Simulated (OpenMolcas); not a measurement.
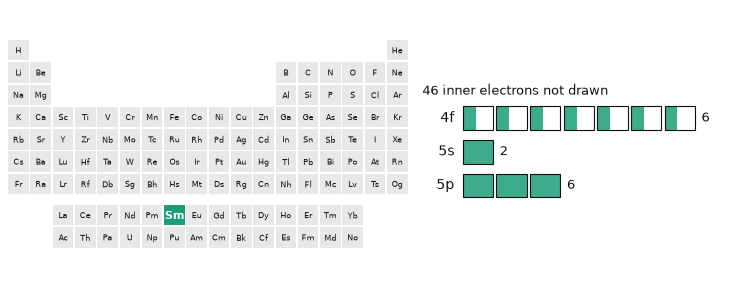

Left, the place of samarium in the periodic table; right, the outer shells of the leading configuration of the lowest level: a box for each of the 2l + 1 orbitals, shaded by the share of the shell that is filled, with the electron count at the right.

# Multiconfigurational calculation: Sm²⁺ (part 1 of 2)

Sm²⁺, among 6 point charges of −1 e at 2.54 Å, trigonal antiprism (D3d), axial distortion 1.09, whose field is part of the energies. Computed at this level: state-averaged CASSCF, active space 6 electrons in the shell 4f, basis ANO-RCC-VDZP, DKH2 scalar Hamiltonian, spin-orbit coupling by RASSI with atomic mean-field integrals (OpenMolcas).

### The input
```
&GATEWAY
Coord
1

Sm 0.0 0.0 0.0
Basis=ANO-RCC-VDZP
Group=XYZ
NoMove
AngMom=0.0 0.0 0.0
AMFI
XField
3 Angstrom 0
0.000000 2.192170 1.282961 -1.000000
1.898475 -1.096085 1.282961 -1.000000
1.898475 1.096085 -1.282961 -1.000000
&SEWARD
&RASSCF
FileOrb=start.orb
Symmetry=1
Spin=7
nActEl=6 0 0
Inactive=15 12
Ras2=0 7
CIRoot=7 7 1
SDav=7
CIMx=300
Iter=120 100
PrWF=0.3
OrbListing=Nothing
MaxOrb=0
>>> COPY $Project.JobIph JOB001
&RASSCF
FileOrb=start.orb
Symmetry=1
Spin=5
nActEl=6 0 0
Inactive=15 12
Ras2=0 7
CIRoot=140 140 1
SDav=140
CIMx=300
Iter=120 100
PrWF=0.3
OrbListing=Nothing
MaxOrb=0
CIOnly
>>> COPY $Project.JobIph JOB002
&RASSCF
FileOrb=start.orb
Symmetry=1
Spin=3
nActEl=6 0 0
Inactive=15 12
Ras2=0 7
CIRoot=162 162 1
SDav=588
CIMx=300
Iter=120 100
PrWF=0.3
OrbListing=Nothing
MaxOrb=0
CIOnly
>>> COPY $Project.JobIph JOB003
&RASSCF
FileOrb=start.orb
Symmetry=1
Spin=1
nActEl=6 0 0
Inactive=15 12
Ras2=0 7
CIRoot=162 162 1
SDav=490
CIMx=300
Iter=120 100
PrWF=0.3
OrbListing=Nothing
MaxOrb=0
CIOnly
>>> COPY $Project.JobIph JOB004
&RASSI
NrOfJobIphs=3 7 86 77
1 2 3 4 5 6 7
1 2 3 4 5 6 7 8 9 10 11 12 13 14 15 16 17 18 19 20 21 22 23 24 25 26 27
28 29 30 31 32 33 34 35 36 37 38 39 40 41 42 43 44 45 46 47 48 49 50 51
52 53 54 55 56 57 58 59 60 61 62 63 64 65 66 67 68 69 70 71 72 73 74 75
76 77 78 79 80 81 82 83 84 85 86
1 2 3 4 5 6 7 8 9 10 11 12 13 14 15 16 17 18 19 20 21 22 23 24 25 26 27
28 29 30 31 32 33 34 35 36 37 38 39 40 41 42 43 44 45 46 47 48 49 50 51
52 53 54 55 56 57 58 59 60 61 62 63 64 65 66 67 68 69 70 71 72 73 74 75
76 77
IphNames
JOB001
JOB002
JOB003
EJob
SpinOrbit
DIPRint=1.0
SOCoupling=1000.0
Subsets=2
Property=9
'ANGMOM' 1 'ANGMOM' 2 'ANGMOM' 3 'MLTPL  1' 1 'MLTPL  1' 2 'MLTPL  1' 3
'AMFI' 1 'AMFI' 2 'AMFI' 3
SOProperty=3
'ANGMOM' 1 'ANGMOM' 2 'ANGMOM' 3
```

The file start.orb holds starting orbitals from an earlier step. A driver script formed the levels outside the program, from RASSI's spin-orbit matrix and the active-space energies, averaged over the components of each term or state.

Run as:
```bash
OMP_NUM_THREADS=1 MOLCAS_MEM=2252 MOLCAS_PROJECT=a pymolcas a.inp > a.log  # once for each step of the input, in one work folder
```

### The program's output (extracts)
```
--- SEWARD ---
Basis set label: SM.ANO-RCC...7S6P4D2F1G.

      Electronic valence basis set:
      ------------------
      Associated Effective Charge  62.000000 au
      Associated Actual Charge     62.000000 au
      Nuclear Model: Point charge

      Shell  nPrim  nBasis  Cartesian Spherical Contaminant
         s      25       7        X
         p      22       6        X
         d      15       4                 X
         f      11       2                 X
         g       4       1                 X
                  Relativistic Douglas-Kroll-Hess integrals:
                    - DKH order of Hamiltonian: 2
                    - DKH order of Properties : 0
                  Atomic mean-field integrals
--- RASSCF ---
Wave function specifications:
      -----------------------------

      Number of closed shell electrons          54
      Number of electrons in active shells       6
      Max number of holes in RAS1 space          0
      Max nr of electrons in RAS3 space          0
      Number of inactive orbitals               27
      Number of active orbitals                  7
      Number of secondary orbitals              34
      Spin quantum number                      3.0
      State symmetry                             1
Orbital specifications:
      -----------------------

      Symmetry species                           1   2
                                                ag  au
      Frozen orbitals                            0   0
      Inactive orbitals                         15  12
      Active orbitals                            0   7
      RAS1 orbitals                              0   0
      RAS2 orbitals                              0   7
      RAS3 orbitals                              0   0
      Secondary orbitals                        21  13
      Deleted orbitals                           0   0
      Number of basis functions                 36  32
      Number of CSFs                             7
      Number of root(s) required                 7
      Iter CI   SX   CI       RASSCF       Energy    max ROT     max BLB   max BLB  Level Ln srch  Step   QN
          iter iter root      energy       change     param      element    value   shift minimum  type update
 Nr of preliminary CI iterations:   1
      Total energies have been shifted. Add               -10000.00 au
        1   1    9    0  -420.37275527    0.00E+00  -2.57E-02   12  25 2  6.12E-02*  0.58   0.00    SX    NO
        2   1    9    0  -420.37784506   -5.09E-03* -1.51E-02    9  25 2  3.79E-02*  0.48   0.00    SX    NO
        3   1    9    0  -420.37939266   -1.55E-03* -1.06E-02   10  23 1  2.38E-02*  0.54   0.00    SX    NO
        4   1    9    0  -420.38010509   -7.12E-04* -6.79E-03   12  25 1 -1.62E-02*  0.50   0.00    SX    NO
        5   1    8    0  -420.38039067   -2.86E-04* -2.70E-03   10  23 1  1.08E-02*  0.53   0.60    LS   YES
        6   1    7    0  -420.38062970   -2.39E-04*  3.46E-04   11  21 2  1.13E-03*  0.52   1.02    QN   YES
        7   1    7    0  -420.38063196   -2.25E-06*  2.32E-04   11  21 2  5.28E-04*  0.52   1.67    LS   YES
        8   1    6    0  -420.38063239   -4.34E-07* -3.67E-05   11  21 2  1.24E-04*  0.52   1.00    QN   YES
        9   1    5    0  -420.38063243   -3.68E-08* -5.51E-06   15  16 1 -1.96E-05   0.52   1.09    QN   YES
       10   1    4    0  -420.38063243   -9.48E-10  -2.77E-06   12  22 2 -7.42E-06   0.52   1.23    QN   YES
      Convergence after 10 iterations
       11   1    4    0  -420.38063243   -4.00E-11  -2.77E-06   12  22 2 -2.11E-06   0.52   1.23    QN   YES
      Natural orbitals and occupation numbers for root  1
      sym 2:   0.000000   1.000000   1.000000   1.000000   1.000000   1.000000   1.000000
      Natural orbitals and occupation numbers for root  2
      sym 2:   1.000000   1.000000   1.000000   1.000000  -0.000000   1.000000   1.000000
      Natural orbitals and occupation numbers for root  3
      sym 2:   1.000000   1.000000   1.000000   1.000000   1.000000  -0.000000   1.000000
::    RASSCF root number  1 Total energy: -10420.38243133
::    RASSCF root number  2 Total energy: -10420.38193147
::    RASSCF root number  3 Total energy: -10420.38111563
::    RASSCF root number  4 Total energy: -10420.38111563
::    RASSCF root number  5 Total energy: -10420.37949587
::    RASSCF root number  6 Total energy: -10420.37949587
::    RASSCF root number  7 Total energy: -10420.37884120
--- RASSCF ---
Wave function specifications:
      -----------------------------

      Number of closed shell electrons          54
      Number of electrons in active shells       6
      Max number of holes in RAS1 space          0
      Max nr of electrons in RAS3 space          0
      Number of inactive orbitals               27
      Number of active orbitals                  7
      Number of secondary orbitals              34
      Spin quantum number                      2.0
      State symmetry                             1
Orbital specifications:
      -----------------------

      Symmetry species                           1   2
                                                ag  au
      Frozen orbitals                            0   0
      Inactive orbitals                         15  12
      Active orbitals                            0   7
      RAS1 orbitals                              0   0
      RAS2 orbitals                              0   7
      RAS3 orbitals                              0   0
      Secondary orbitals                        21  13
      Deleted orbitals                           0   0
      Number of basis functions                 36  32
      Number of CSFs                           140
      Number of root(s) required               140
      Iter CI   SX   CI       RASSCF       Energy    max ROT     max BLB   max BLB  Level Ln srch  Step   QN
          iter iter root      energy       change     param      element    value   shift minimum  type update
 Nr of preliminary CI iterations:   1
        1   1    0    0-10420.18042953    0.00E+00   0.00E+00   13  26 2 -1.78E-02*  0.00   0.00    SX    NO
      Natural orbitals and occupation numbers for root  1
      sym 2:   0.764512   0.907118   0.913816   0.925482   0.785840   0.815125   0.888108
      Natural orbitals and occupation numbers for root  2
      sym 2:   0.768598   0.780870   0.895701   0.928937   0.924021   0.881919   0.819954
      Natural orbitals and occupation numbers for root  3
      sym 2:   0.949626   0.807828   0.807828   0.842081   0.950668   0.820984   0.820984
::    RASSCF root number  1 Total energy: -10420.28230916
::    RASSCF root number  2 Total energy: -10420.28230916
::    RASSCF root number  3 Total energy: -10420.28187438
::    RASSCF root number  4 Total energy: -10420.28174808
::    RASSCF root number  5 Total energy: -10420.28174808
::    RASSCF root number  6 Total energy: -10420.26847006
::    RASSCF root number  7 Total energy: -10420.26842645
::    RASSCF root number  8 Total energy: -10420.26842645
::    RASSCF root number  9 Total energy: -10420.26829113
::    RASSCF root number 10 Total energy: -10420.26829113
::    RASSCF root number 11 Total energy: -10420.26812117
::    RASSCF root number 12 Total energy: -10420.26775086
::    RASSCF root number 13 Total energy: -10420.26775086
::    RASSCF root number 14 Total energy: -10420.26762644
::    RASSCF root number 15 Total energy: -10420.26753502
::    RASSCF root number 16 Total energy: -10420.26753502
::    RASSCF root number 17 Total energy: -10420.26668115
::    RASSCF root number 18 Total energy: -10420.26668115
::    RASSCF root number 19 Total energy: -10420.26663116
::    RASSCF root number 20 Total energy: -10420.26658954
::    RASSCF root number 21 Total energy: -10420.26658954
::    RASSCF root number 22 Total energy: -10420.26655912
::    RASSCF root number 23 Total energy: -10420.26310169
::    RASSCF root number 24 Total energy: -10420.26310169
::    RASSCF root number 25 Total energy: -10420.26286833
::    RASSCF root number 26 Total energy: -10420.26277419
::    RASSCF root number 27 Total energy: -10420.26235864
::    RASSCF root number 28 Total energy: -10420.26235864
::    RASSCF root number 29 Total energy: -10420.26174684
::    RASSCF root number 30 Total energy: -10420.26174684
--- RASSCF ---
Wave function specifications:
      -----------------------------

      Number of closed shell electrons          54
      Number of electrons in active shells       6
      Max number of holes in RAS1 space          0
      Max nr of electrons in RAS3 space          0
      Number of inactive orbitals               27
      Number of active orbitals                  7
      Number of secondary orbitals              34
      Spin quantum number                      1.0
      State symmetry                             1
Orbital specifications:
      -----------------------

      Symmetry species                           1   2
                                                ag  au
      Frozen orbitals                            0   0
      Inactive orbitals                         15  12
      Active orbitals                            0   7
      RAS1 orbitals                              0   0
      RAS2 orbitals                              0   7
      RAS3 orbitals                              0   0
      Secondary orbitals                        21  13
      Deleted orbitals                           0   0
      Number of basis functions                 36  32
      Number of CSFs                           588
      Number of root(s) required               162
      Iter CI   SX   CI       RASSCF       Energy    max ROT     max BLB   max BLB  Level Ln srch  Step   QN
          iter iter root      energy       change     param      element    value   shift minimum  type update
 Nr of preliminary CI iterations:   1
        1   1    0    0-10420.17417054    0.00E+00   0.00E+00   16  29 2 -1.96E-02*  0.00   0.00    SX    NO
      Natural orbitals and occupation numbers for root  1
      sym 2:   0.859107   0.845618   0.874819   0.831462   0.874819   0.845618   0.868558
      Natural orbitals and occupation numbers for root  2
      sym 2:   0.825262   0.848653   0.880906   0.865161   0.873236   0.846812   0.859970
      Natural orbitals and occupation numbers for root  3
      sym 2:   0.825235   0.848312   0.872933   0.865138   0.881058   0.847118   0.860206
::    RASSCF root number  1 Total energy: -10420.19858184
::    RASSCF root number  2 Total energy: -10420.19855661
::    RASSCF root number  3 Total energy: -10420.19855661
::    RASSCF root number  4 Total energy: -10420.19406771
::    RASSCF root number  5 Total energy: -10420.19404931
::    RASSCF root number  6 Total energy: -10420.19404931
::    RASSCF root number  7 Total energy: -10420.19400134
::    RASSCF root number  8 Total energy: -10420.19400134
::    RASSCF root number  9 Total energy: -10420.19396336
::    RASSCF root number 10 Total energy: -10420.19380018
::    RASSCF root number 11 Total energy: -10420.19373698
::    RASSCF root number 12 Total energy: -10420.19373698
::    RASSCF root number 13 Total energy: -10420.19361057
::    RASSCF root number 14 Total energy: -10420.19361057
::    RASSCF root number 15 Total energy: -10420.19346672
::    RASSCF root number 16 Total energy: -10420.19344586
::    RASSCF root number 17 Total energy: -10420.19329336
::    RASSCF root number 18 Total energy: -10420.19329336
::    RASSCF root number 19 Total energy: -10420.19313426
::    RASSCF root number 20 Total energy: -10420.19313426
::    RASSCF root number 21 Total energy: -10420.19294393
::    RASSCF root number 22 Total energy: -10420.19294259
::    RASSCF root number 23 Total energy: -10420.19261793
::    RASSCF root number 24 Total energy: -10420.19261793
::    RASSCF root number 25 Total energy: -10420.19198022
::    RASSCF root number 26 Total energy: -10420.19198022
::    RASSCF root number 27 Total energy: -10420.18999791
::    RASSCF root number 28 Total energy: -10420.18995900
::    RASSCF root number 29 Total energy: -10420.18995900
::    RASSCF root number 30 Total energy: -10420.18985973
--- RASSCF ---
Wave function specifications:
      -----------------------------

      Number of closed shell electrons          54
      Number of electrons in active shells       6
      Max number of holes in RAS1 space          0
      Max nr of electrons in RAS3 space          0
      Number of inactive orbitals               27
      Number of active orbitals                  7
      Number of secondary orbitals              34
      Spin quantum number                      0.0
      State symmetry                             1
Orbital specifications:
      -----------------------

      Symmetry species                           1   2
                                                ag  au
      Frozen orbitals                            0   0
      Inactive orbitals                         15  12
      Active orbitals                            0   7
      RAS1 orbitals                              0   0
      RAS2 orbitals                              0   7
      RAS3 orbitals                              0   0
      Secondary orbitals                        21  13
      Deleted orbitals                           0   0
      Number of basis functions                 36  32
      Number of CSFs                           490
      Number of root(s) required               162
      Iter CI   SX   CI       RASSCF       Energy    max ROT     max BLB   max BLB  Level Ln srch  Step   QN
          iter iter root      energy       change     param      element    value   shift minimum  type update
 Nr of preliminary CI iterations:   1
        1   1    0    0-10420.12701160    0.00E+00   0.00E+00   16  29 2 -2.36E-02*  0.00   0.00    SX    NO
      Natural orbitals and occupation numbers for root  1
      sym 2:   0.832825   0.849068   0.872064   0.856724   0.872064   0.849068   0.868189
      Natural orbitals and occupation numbers for root  2
      sym 2:   0.397530   0.798196   1.008442   1.037223   1.008444   0.798133   0.952032
      Natural orbitals and occupation numbers for root  3
      sym 2:   0.293081   0.897301   0.987664   1.029968   1.025482   0.799987   0.966516
::    RASSCF root number  1 Total energy: -10420.16081272
::    RASSCF root number  2 Total energy: -10420.15763217
::    RASSCF root number  3 Total energy: -10420.15763139
::    RASSCF root number  4 Total energy: -10420.15763139
::    RASSCF root number  5 Total energy: -10420.15763094
::    RASSCF root number  6 Total energy: -10420.15763063
::    RASSCF root number  7 Total energy: -10420.15763063
::    RASSCF root number  8 Total energy: -10420.15708305
::    RASSCF root number  9 Total energy: -10420.15706143
::    RASSCF root number 10 Total energy: -10420.15706143
::    RASSCF root number 11 Total energy: -10420.15700299
::    RASSCF root number 12 Total energy: -10420.15700299
::    RASSCF root number 13 Total energy: -10420.15694950
::    RASSCF root number 14 Total energy: -10420.15681886
::    RASSCF root number 15 Total energy: -10420.15672288
::    RASSCF root number 16 Total energy: -10420.15672288
::    RASSCF root number 17 Total energy: -10420.15652152
::    RASSCF root number 18 Total energy: -10420.15652152
::    RASSCF root number 19 Total energy: -10420.15623374
::    RASSCF root number 20 Total energy: -10420.15623155
::    RASSCF root number 21 Total energy: -10420.15586653
::    RASSCF root number 22 Total energy: -10420.15586653
::    RASSCF root number 23 Total energy: -10420.15546897
::    RASSCF root number 24 Total energy: -10420.15546897
::    RASSCF root number 25 Total energy: -10420.15513771
::    RASSCF root number 26 Total energy: -10420.15513770
::    RASSCF root number 27 Total energy: -10420.15200698
::    RASSCF root number 28 Total energy: -10420.15196704
::    RASSCF root number 29 Total energy: -10420.15196704
::    RASSCF root number 30 Total energy: -10420.15186030
```

(Continued in part 2.) Outcome of the run: converged.

Timing: the OpenMolcas run behind this took 2.5 min (wall time) on one thread of Arm Neoverse N1. The host was shared, so the time is rough.
